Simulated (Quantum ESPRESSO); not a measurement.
# BN: crystal structure

Qingsongite (BN) in the cubic space group F4̄3m, with a = 3.598 Å. Cell and atoms were relaxed with PBEsol with D3(BJ) dispersion in Quantum ESPRESSO.

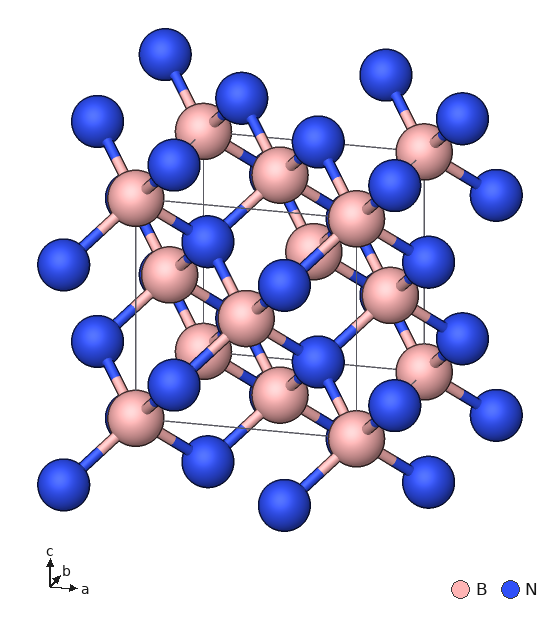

The frame is the conventional cell. Atoms beyond the cell are drawn where they complete the neighbours of those inside.

**By how many N atoms is B surrounded, and in which shape?** Four N, at the corners of a regular tetrahedron, 1.56 Å away.

**And seen from N: to which atoms is it bound?** To four B.

**Which formula do these two numbers give?** Each B has 4 bonds to N and each N has 4 to B, so there is 4/4 = 1 N for each B: BN.

The run (Quantum ESPRESSO's pw.x, cell relaxation, PBEsol+D3(BJ), BN, 2 atoms, k-mesh 8×8×8, cutoff 612.3 eV) took 31 s on 4 MPI ranks of Intel Xeon Platinum 8375C at 2.90GHz (Ice Lake), shared host.

[This study's Quantum ESPRESSO runs used version 7.5.]
